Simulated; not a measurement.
# How K reflects light

K (space group Im3̄m, No. 229); a = 5.225 Å. The program computed the response with r²SCAN, for independent particles, on a mesh of 10 × 10 × 10 k-points. The carriers enter as a Drude term with a damping of 0.05 eV, which is set by hand.

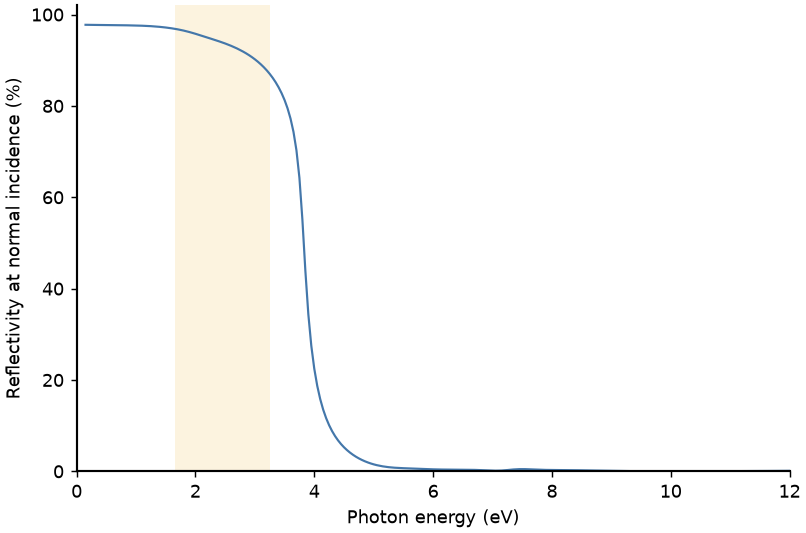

At 0.5 eV the metal reflects 98 % of the light. Within the visible range (shaded) the value runs between 87 and 97 %. Reflectivity falls under one half at 3.9 eV. The carriers alone would have a plasma energy of 4.4 eV; transitions between bands shape the curve as well.

Local fields are left out.

Run time: 7.2 s on 4 threads of Intel Xeon 6975P-C (Granite Rapids), shared host (SCF and optical response, r2SCAN, K, 1 atom, k-mesh 8×8×8, cutoff 500 eV, dense mesh 10×10×10).
